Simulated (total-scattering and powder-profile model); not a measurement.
# AgSbO₃: G(r) from the crystal structure

AgSbO₃ (space group R3̄, No. 148), with a = 5.342 Å and c = 16.706 Å (computed by DFT). G(r) = 4πr(ρ(r) − ρ₀) was simulated for X-rays from the atoms' positions and thermal motion, cut at Q = 20 Å⁻¹ as a measurement would be.

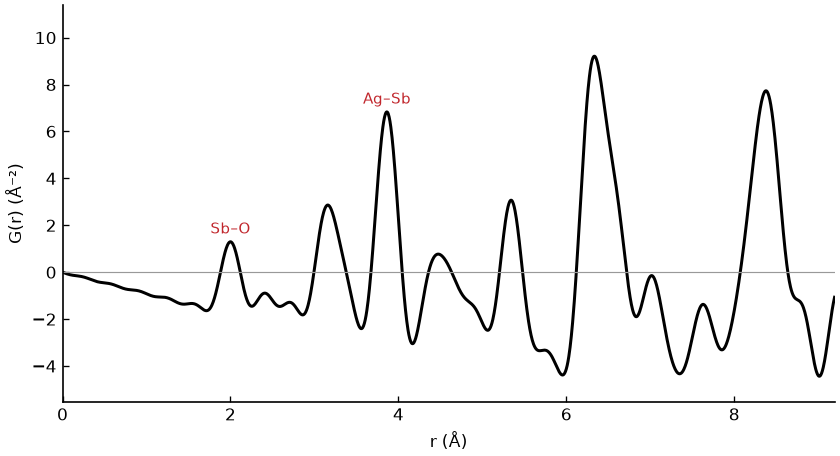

The first peak, at 2.00 Å, comes from Sb–O pairs: in the structure Sb has six O neighbours at 2.00 Å. Next come Ag–O pairs at 2.38 Å. With X-rays a pair counts by the product of its electrons: Sb–Sb weighs 41 times as much as O–O. Below the first distance there are no pairs, so G(r) falls along −4πρ₀r, here with ρ₀ = 0.073 atoms/Å³; the ripples on that line and between the peaks come from the cut at Q = 20 Å⁻¹.
